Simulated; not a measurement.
# Heat capacity of Pd from its phonons

Palladium (Pd, space group Fm3̄m, No. 225), with a = 3.875 Å. The phonons behind the curve were computed with PBEsol by density-functional perturbation theory on 4 × 4 × 4 wavevectors, at the computed lattice constants.

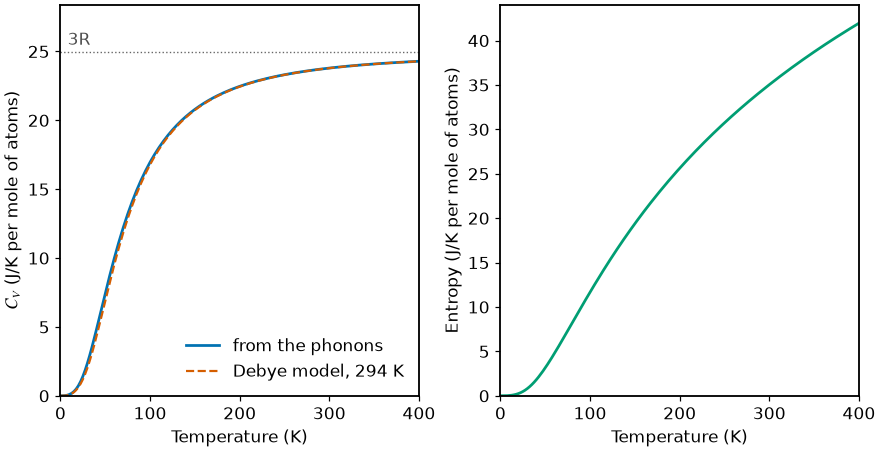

At 300 K the heat capacity is 23.8 J/K per mole of atoms, 95 % of the classical 3R = 24.9. It passes half of the classical value at 71 K. The highest phonon frequency is 235 cm⁻¹, which corresponds to 339 K: far below that temperature the stiffest modes are hardly excited. The dashed line is a Debye model with 294 K, taken from the second moment of the spectrum. It departs most near 48 K, where it is 0.5 J/K lower than the sum over the computed modes. The vibrational entropy at 300 K is 35.0 J/K per mole of atoms. All of this is harmonic, at constant volume.

Cost of the run (DFPT phonons, PBEsol, Pd, 1 atom, k-mesh 24×24×24, cutoff 420 eV, q-mesh 4×4×4): 5.4 min of wall time on 4 threads of Arm Neoverse V2, shared host.
